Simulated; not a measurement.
Single-point calculation, with input and output: TaTc

The run: single-point calculation of TaTc (Pm-3m, 2 atoms in the cell). Method and program: DFT PBEsol, spin-orbit coupling, plane waves, PAW.

The structure derives from an entry of the Crystallography Open Database. It belongs to a series of runs on one base structure; here: volume × 1.05, atoms carried along. Figures and captions count atoms from 1; the log counts them from 0 in places.

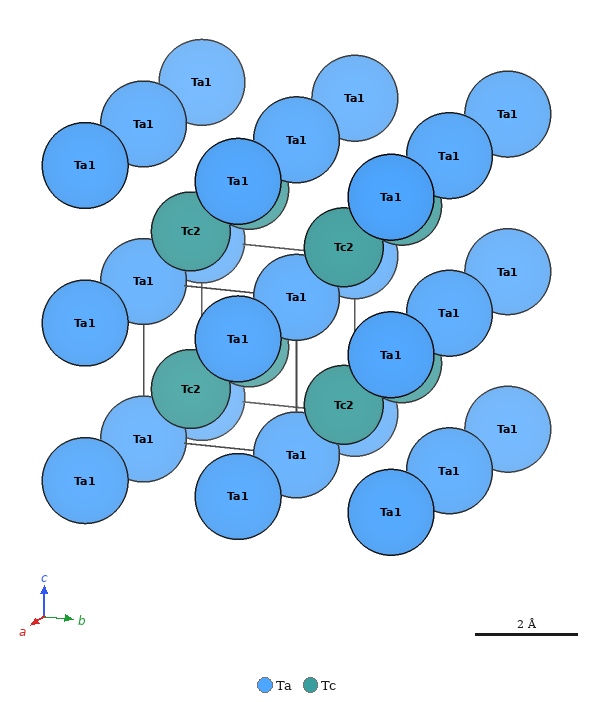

Figure 1. The structure (spheres-only view of the cell of the calculation, repeated 2 × 2 × 2, seen slightly off an axis; atoms are numbered from 1 in the order of the input).

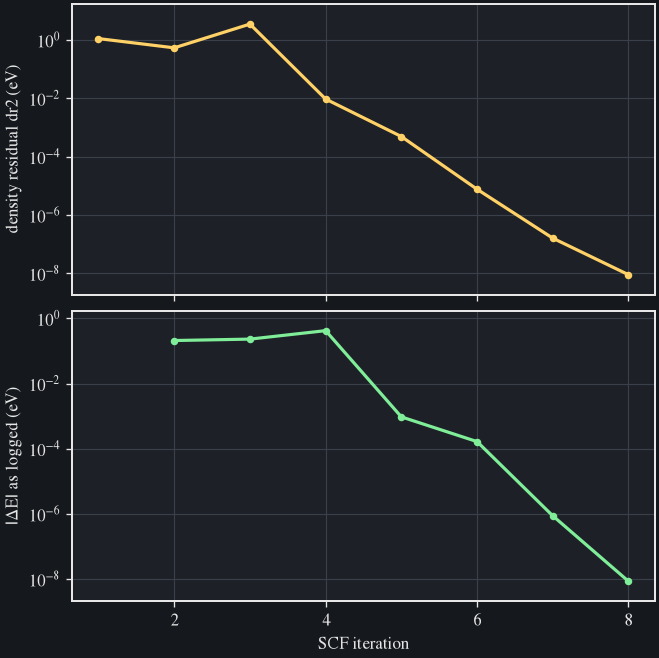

Figure 2. Convergence of the self-consistent field: density residual dr2 and size of the energy change against the SCF iteration. The residual comes down, with one marked jump up, by a factor of about 7, at step 3.

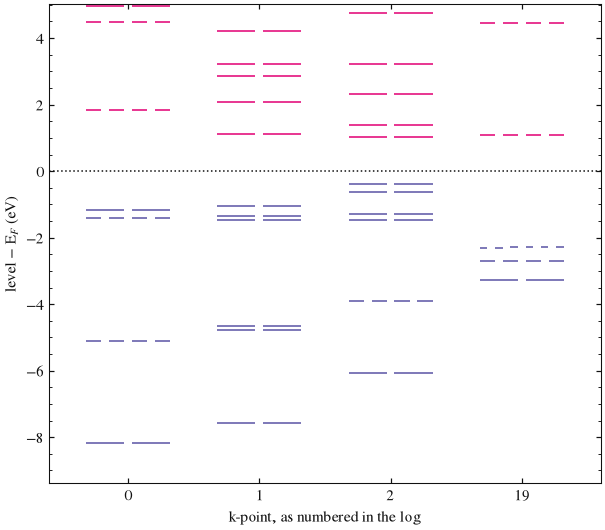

Figure 3. Kohn–Sham levels near the Fermi level (dotted) at the few k-points that the log prints; levels within 0.02 eV of each other stand side by side. The system is metallic on the full mesh.

These pictures come from the run below.

## Input file
```yaml
crystal:
  lattice:
    - [3.2240077472, 0.0, 0.0]
    - [0.0, 3.2240077472, 0.0]
    - [0.0, 0.0, 3.2240077472]
  atoms:
    - { symbol: Ta, position: [0.0, 0.0, 0.0] }
    - { symbol: Tc, position: [0.5, 0.5, 0.5] }
basis:
  ecutwfc: 600
  ecutrho_ratio: 5
kpoints:
  mp_grid: { grid: [6, 6, 6] }
hamiltonian:
  xc: pbesol
scf:
  occupations: { method: gaussian, width: 0.05 }
output:
  forces: true
  stress: true
  eigenvalues: true
  populations: true
  topological_invariants: true
magnetization:
  noncollinear: true
  spin_orbit: true
```

Command:
```bash
dft run input.yaml --threads 4 --pin off --max-ram 9216MiB --backend cpu --events-out ev --progress --plain --runs-dir out
```

## What the program printed
```
band count auto-derived: 42 (N_el = 28.0; filled up to band 28; 36 without output.topological_invariants, output.pair_interaction, output.eigenstates.de_dk, output.active_space.bands or, under a hybrid functional, output.transmission)
Engine: dft, x86_64-unknown-linux-gnu
Pseudopotentials: kind: paw_fr
Pseudopotential: Ta, paw_fr, valence charge 13, recommended cutoff 420 eV (normal), Ta.paw#standard-fr
Pseudopotential: Tc, paw, valence charge 15, recommended cutoff 500 eV (normal), Tc.paw
Functional definition: PBEsol
  exchange = pbesol_x
  correlation = pbesol_c
non-collinear run that drives no moment, with spin-orbit: no starting moment large enough to seed its density (crystal.atoms[].spin), no starting occupations that ask for one, no magnetisation constraint and no magnetic field, so the semilocal B_xc is pinned to zero
Crystal: 2 atoms, lattice volume = 33.511 Å³
Basis set: ecut = 600 eV, 1141 PW (Γ), exchange–correlation on 60×60×60 points (8 copies of the dense FFT grid, shifted against one another)
Bands: 42, of which v1, the nominal top of the filled ones, is band 28 counted from 1 (27 counted from 0)
Symmetry: 48 space group operations + 48 with time reversal
Magnetic group: BNS 221.93 (UNI 1595), of the structure as read, at distance tolerance 3.2e-5 Å
k-points: 20 of 216
Projection manifold: j_resolved (fully-relativistic pseudo-atomic orbitals)
Non-local potential: Ta, projectors of the file, l = 0: 3, l = 1: 4, l = 2: 4, l = 3: 2
Non-local potential: Tc, projectors of the file, resolved by j, l = 0: 3, l = 1: 6, l = 2: 4, l = 3: 4
PAW form: soft (Blöchl's): semilocal exchange-correlation on the pseudo side does not see the compensation charge
PAW frozen core: Ta, regenerated for the run's functional, and the local potential with it (the file was generated under x = pbe(κ = 0.804, μ = 0.2195149727645171), c = pbe(β = 0.06672455060314922))
PAW frozen core: Tc, regenerated for the run's functional, and the local potential with it (the file was generated under x = pbe(κ = 0.804, μ = 0.2195149727645171), c = pbe(β = 0.06672455060314922))
PAW one-centre angular grid: Ta, 590 points (default); XC on 64 Gauss nodes
PAW one-centre angular grid: Tc, 590 points (default); XC on 96 Gauss nodes
Initial density: superposition of atomic densities (chi_scale 0.1, normalization cell, long waves kept (reshape's long-wave potential 0.00 eV rms))
Initial wavefunctions: pseudopotential atomic-orbital guess
Functional: x = pbesol(κ = 0.804, μ = 0.12345679012345678), c = pbesol(β = 0.046)
SCF iter   1: F=—  HF=-15168.029100 eV  |F-HF|=—  |Δ(HF+E_count)|=         —  Δρ=6.79e-2  dr2=1.12e0  dr2_m=0.00e0 (ungated)  ethr=3.10e-3  |M|=0.00e0 ∫|m|=0.00e0 μB  |m|>n=0.0e0 m-floor=0.0e0 τ_xc=0.0e0  β_m=0.30  ⟨swp⟩=6.0  Hψ=1969  notcnv=0  defer=22
preconditioner: auto → none  [metal: Δε(μ)=0.029 eV  Ē_g=7.419 eV  σ=0.050 eV  W_gap=0.30  n_scr=6 (ndim 8)  ℏωp=22.2 eV  f_vac=0.000  D(μ)=0.86/eV (n_scr^D=6)  sad-step TF]
SCF iter   2: F=—  HF=-15167.819440 eV  |F-HF|=—  |Δ(HF+E_count)|=   2.10e-1  Δρ=4.73e-2  dr2=5.40e-1  dr2_m=0.00e0 (ungated)  ethr=3.10e-3  |M|=0.00e0 ∫|m|=0.00e0 μB  |m|>n=0.0e0 m-floor=0.0e0 τ_xc=0.0e0  β_m=0.59  ⟨swp⟩=2.0  Hψ=559  notcnv=0  defer=108
SCF iter   3: F=—  HF=-15168.051740 eV  |F-HF|=—  |Δ(HF+E_count)|=   2.32e-1  Δρ=7.16e-2  dr2=3.52e0  dr2_m=0.00e0 (ungated)  ethr=1.93e-3  |M|=0.00e0 ∫|m|=0.00e0 μB  |m|>n=0.0e0 m-floor=0.0e0 τ_xc=0.0e0  β_m=0.36  ⟨swp⟩=3.0  Hψ=721  notcnv=0  defer=136  recentre
SCF iter   4: F=—  HF=-15167.630142 eV  |F-HF|=—  |Δ(HF+E_count)|=   4.22e-1  Δρ=6.99e-3  dr2=9.49e-3  dr2_m=0.00e0 (ungated)  ethr=1.93e-3  |M|=0.00e0 ∫|m|=0.00e0 μB  |m|>n=0.0e0 m-floor=0.0e0 τ_xc=0.0e0  β_m=0.57  ⟨swp⟩=2.3  Hψ=608  notcnv=0  defer=136
SCF iter   5: F=—  HF=-15167.629190 eV  |F-HF|=—  |Δ(HF+E_count)|=   9.52e-4  Δρ=1.16e-3  dr2=4.93e-4  dr2_m=0.00e0 (ungated)  ethr=3.39e-5  |M|=0.00e0 ∫|m|=0.00e0 μB  |m|>n=0.0e0 m-floor=0.0e0 τ_xc=0.0e0  β_m=0.61  ⟨swp⟩=2.1  Hψ=552  notcnv=0  defer=134
SCF iter   6: F=—  HF=-15167.629024 eV  |F-HF|=—  |Δ(HF+E_count)|=   1.66e-4  Δρ=2.04e-4  dr2=7.70e-6  dr2_m=0.00e0 (ungated)  ethr=1.76e-6  |M|=0.00e0 ∫|m|=0.00e0 μB  |m|>n=0.0e0 m-floor=0.0e0 τ_xc=0.0e0  β_m=0.79  ⟨swp⟩=2.5  Hψ=574  notcnv=0  defer=134
SCF iter   7: F=—  HF=-15167.629025 eV  |F-HF|=—  |Δ(HF+E_count)|=   8.76e-7  Δρ=1.88e-5  dr2=1.62e-7  dr2_m=0.00e0 (ungated)  ethr=2.75e-8  |M|=0.00e0 ∫|m|=0.00e0 μB  |m|>n=0.0e0 m-floor=0.0e0 τ_xc=0.0e0  β_m=0.72  ⟨swp⟩=2.0  Hψ=477  notcnv=0  defer=134
SCF iter   8: F=-15167.629025 eV  HF=-15167.629025 eV  |F-HF|=7.01e-9  |Δ(HF+E_count)|=   8.58e-9  Δρ=4.27e-6  dr2=9.07e-9  dr2_m=0.00e0 (ungated)  ethr=3.57e-10  |M|=0.00e0 ∫|m|=0.00e0 μB  |m|>n=0.0e0 m-floor=0.0e0 τ_xc=0.0e0  ⟨swp⟩=10.4  Hψ=1958  notcnv=0
Converged-ψ floor refinement (derivative, response, wavefunction or occupation consumer): ⟨swp⟩=5.5  Hψ=3121  notcnv=0
SCF 1 converged in 8 iterations: F = -15167.629025 eV  dr2 = 9.07e-9
  greatest PAW one-centre occupation: 1.000 electrons in one spin orbital (limit 2), on the Ta atom at site 0 (counted from 0), in its partial waves of l = 0
NSCF: frozen V_eff on 10 k-points
SCF converged after 8 iterations
Magnetization: |M| = 0.0000 μB,  M = (+0.0000, +0.0000, +0.0000) μB
Absolute magnetization: 0.0000 μB (∫|m|)
  site 0: m = (+0.0000, +0.0000, +0.0000) μB, |m| = 0.0000 μB  (R = 1.15 Å)
  site 1: m = (+0.0000, +0.0000, +0.0000) μB, |m| = 0.0000 μB  (R = 1.15 Å)
Free energy (F): -15167.629025 eV
Harris-Foulkes:  -15167.629025 eV  (|F-HF|=7.01e-9)
Internal energy: -15167.627759 eV  (E = F + TS)
E sigma→0 (E₀):  -15167.628392 eV
Entropy (-TS):   -0.001266 eV (-0.633 meV/atom)
Fermi energy:    19.917100 eV
--- Per-component energies (eV) ---
  E_band       = -191.880508
  E_kinetic    = 984.653891
  E_local      = -1844.000542  (includes V_loc(G=0)·N_el)
  E_nonlocal   = 300.868463
  E_hartree    = 549.186980
  E_xc         = -453.173608
  E_vxc        = -495.801461  (∫ρ·V_xc dr)
  E_paw        = -11510.694787  (= ΣΔE_a)
  E_vpaw       = -235.973542  (= ΣTr[D̂ρ^β])
  E_aug_tail   = 0.000003  (compensation charges beyond the density's cutoff)
  E_ewald      = -3194.914189
  E_core_change = 0.446027  (= ΣΔE_core)
  E_smearing   = -0.001266  (= −TS)
  E_closure    = 0.000000  (closes the sum)
  Σ components = -15167.629025   (vs F -15167.629025, Δ=0.00e0)
--- Forces (eV/Å), atoms counted from 1 ---
  atom   1  Ta     0.00000000    -0.00000000     0.00000000
  atom   2  Tc    -0.00000000    -0.00000000     0.00000000
  max |Σ_I F_I| component: 1.08e-29 eV/Å
--- Stress (GPa, compression-positive) ---
      -16.184538       0.000000       0.000000
       -0.000000     -16.184538       0.000000
        0.000000       0.000000     -16.184538
  P = ⅓ Tr σ = -16.1845 GPa (-161.845 kbar)
--- Band table (eV; the first three rows and the last of 20) ---
  k-point 0: bands = ["-48.1371", "-48.1371", "-46.8023", "-46.8023", "-21.2089", "-21.2089", "-20.6402", "-20.6402", "-17.9529", "-17.9529", "-17.9529", "-17.9529", "-12.1386", "-12.1386", "-12.1386", "-12.1386", "11.7579", "11.7579", "14.8181", "14.8181", "14.8181", "14.8181", "18.5043", "18.5043", "18.5043", "18.5043", "18.7418", "18.7418", "21.7570", "21.7570", "21.7570", "21.7570", "24.4029", "24.4029", "24.4029", "24.4029", "24.8799", "24.8799", "27.0599", "27.0599", "28.6038", "28.6038"]
  k-point 1: bands = ["-48.1318", "-48.1318", "-46.8031", "-46.8031", "-21.1825", "-21.1825", "-20.6870", "-20.6870", "-17.9714", "-17.9714", "-17.9446", "-17.9446", "-12.2040", "-12.2040", "-12.1426", "-12.1426", "12.3442", "12.3442", "15.1279", "15.1279", "15.2533", "15.2533", "18.4512", "18.4512", "18.5711", "18.5711", "18.8570", "18.8570", "21.0332", "21.0332", "21.9911", "21.9911", "22.7675", "22.7675", "23.1466", "23.1466", "24.1452", "24.1452", "26.5030", "26.5030", "29.8917", "29.8917"]
  k-point 2: bands = ["-48.1213", "-48.1213", "-46.8047", "-46.8047", "-21.1054", "-21.1054", "-20.8053", "-20.8053", "-18.0074", "-18.0074", "-17.9279", "-17.9279", "-12.3317", "-12.3317", "-12.1506", "-12.1506", "13.8608", "13.8608", "16.0186", "16.0186", "16.0264", "16.0264", "18.4423", "18.4423", "18.6324", "18.6324", "19.2881", "19.2881", "19.5281", "19.5281", "20.9331", "20.9331", "21.3040", "21.3040", "22.2467", "22.2467", "23.1248", "23.1248", "24.6593", "24.6593", "33.4657", "33.4657"]
  k-point 19: bands = ["-48.0945", "-48.0945", "-46.7869", "-46.7869", "-21.1001", "-21.1001", "-20.9701", "-20.9701", "-18.0538", "-18.0538", "-18.0538", "-18.0538", "-12.4492", "-12.4492", "-12.4492", "-12.4492", "16.6577", "16.6577", "17.2172", "17.2172", "17.2172", "17.2172", "17.6057", "17.6057", "17.6237", "17.6237", "17.6237", "17.6237", "21.0091", "21.0091", "21.0091", "21.0091", "24.3836", "24.3836", "24.3836", "24.3836", "27.2944", "27.2944", "27.6310", "27.6310", "29.2228", "29.2228"]
--- Löwdin populations: 2 sites ---
  site symbol       q [e]
     0     Ta     12.7629
     1     Tc     14.9630
  spilling = 0.009792 (of n_electrons = 28.000000)
--- Topological invariants of the lowest 28 bands, as many as the electrons (of this functional, at the state reached) ---
  no Z2 indices: the filled and the empty bands are not found separated everywhere
  by the parities at the time-reversal-invariant momenta: Z2 = 0;(111), if the filled and the empty bands are apart between them
  bands 28 and 29 are not found separated in these cells of the mesh, within one of each symmetry-equivalent set of those that the search began with, neighbours on one line: 1
    smallest gap kept 0.0012 eV, known to 5.6e-4 eV, at k = (0.0697, 0.5000, 0.4999) in reciprocal vectors, cells: 1
  unless the bands touch there, this mesh does not resolve the cell: use a denser kpoints.mp_grid
  smallest direct gap kept (no minimum is searched for): 0.0012 eV, known to 5.6e-4 eV, at k = (0.0697, 0.5000, 0.4999) in reciprocal vectors
  plane       ν
  k1 = 0      1
  k1 = 1/2    –   in a cell that reaches it, or an image of one, bands 28 and 29 are not found separated: smallest gap kept 0.0012 eV, known to 5.6e-4 eV, at k = (0.0697, 0.5000, 0.4999) in reciprocal vectors
  k2 = 0      1
  k2 = 1/2    –   in a cell that reaches it, or an image of one, bands 28 and 29 are not found separated: smallest gap kept 0.0012 eV, known to 5.6e-4 eV, at k = (0.0697, 0.5000, 0.4999) in reciprocal vectors
  k3 = 0      1
  k3 = 1/2    –   in a cell that reaches it, or an image of one, bands 28 and 29 are not found separated: smallest gap kept 0.0012 eV, known to 5.6e-4 eV, at k = (0.0697, 0.5000, 0.4999) in reciprocal vectors
```

## Results in brief

| quantity | value |
| --- | --- |
| outcome | converged |
| space group (tolerance 0.01 Å) | Pm-3m (221) |
| electrons treated | 28 |
| free energy | −15167.6290 eV |
| Fermi energy | 19.917 eV |
| gap on the k-point mesh | none (metallic) |
| net moment of the cell | 0.00 μB |
| integrated absolute moment | 0.00 μB |
| pressure | −16.18 GPa |
| largest force (length of the vector) | under 0.001 eV/Å |
| hardware | 4 threads of Intel Xeon (Sapphire Rapids), 32 GiB of memory available, shared host |
| wall time | 20 s (CPU time 70 s) |
| peak memory | 0.86 GiB |

The cell is under a tension of 16.2 GPa at this level, so it is not at its equilibrium volume.
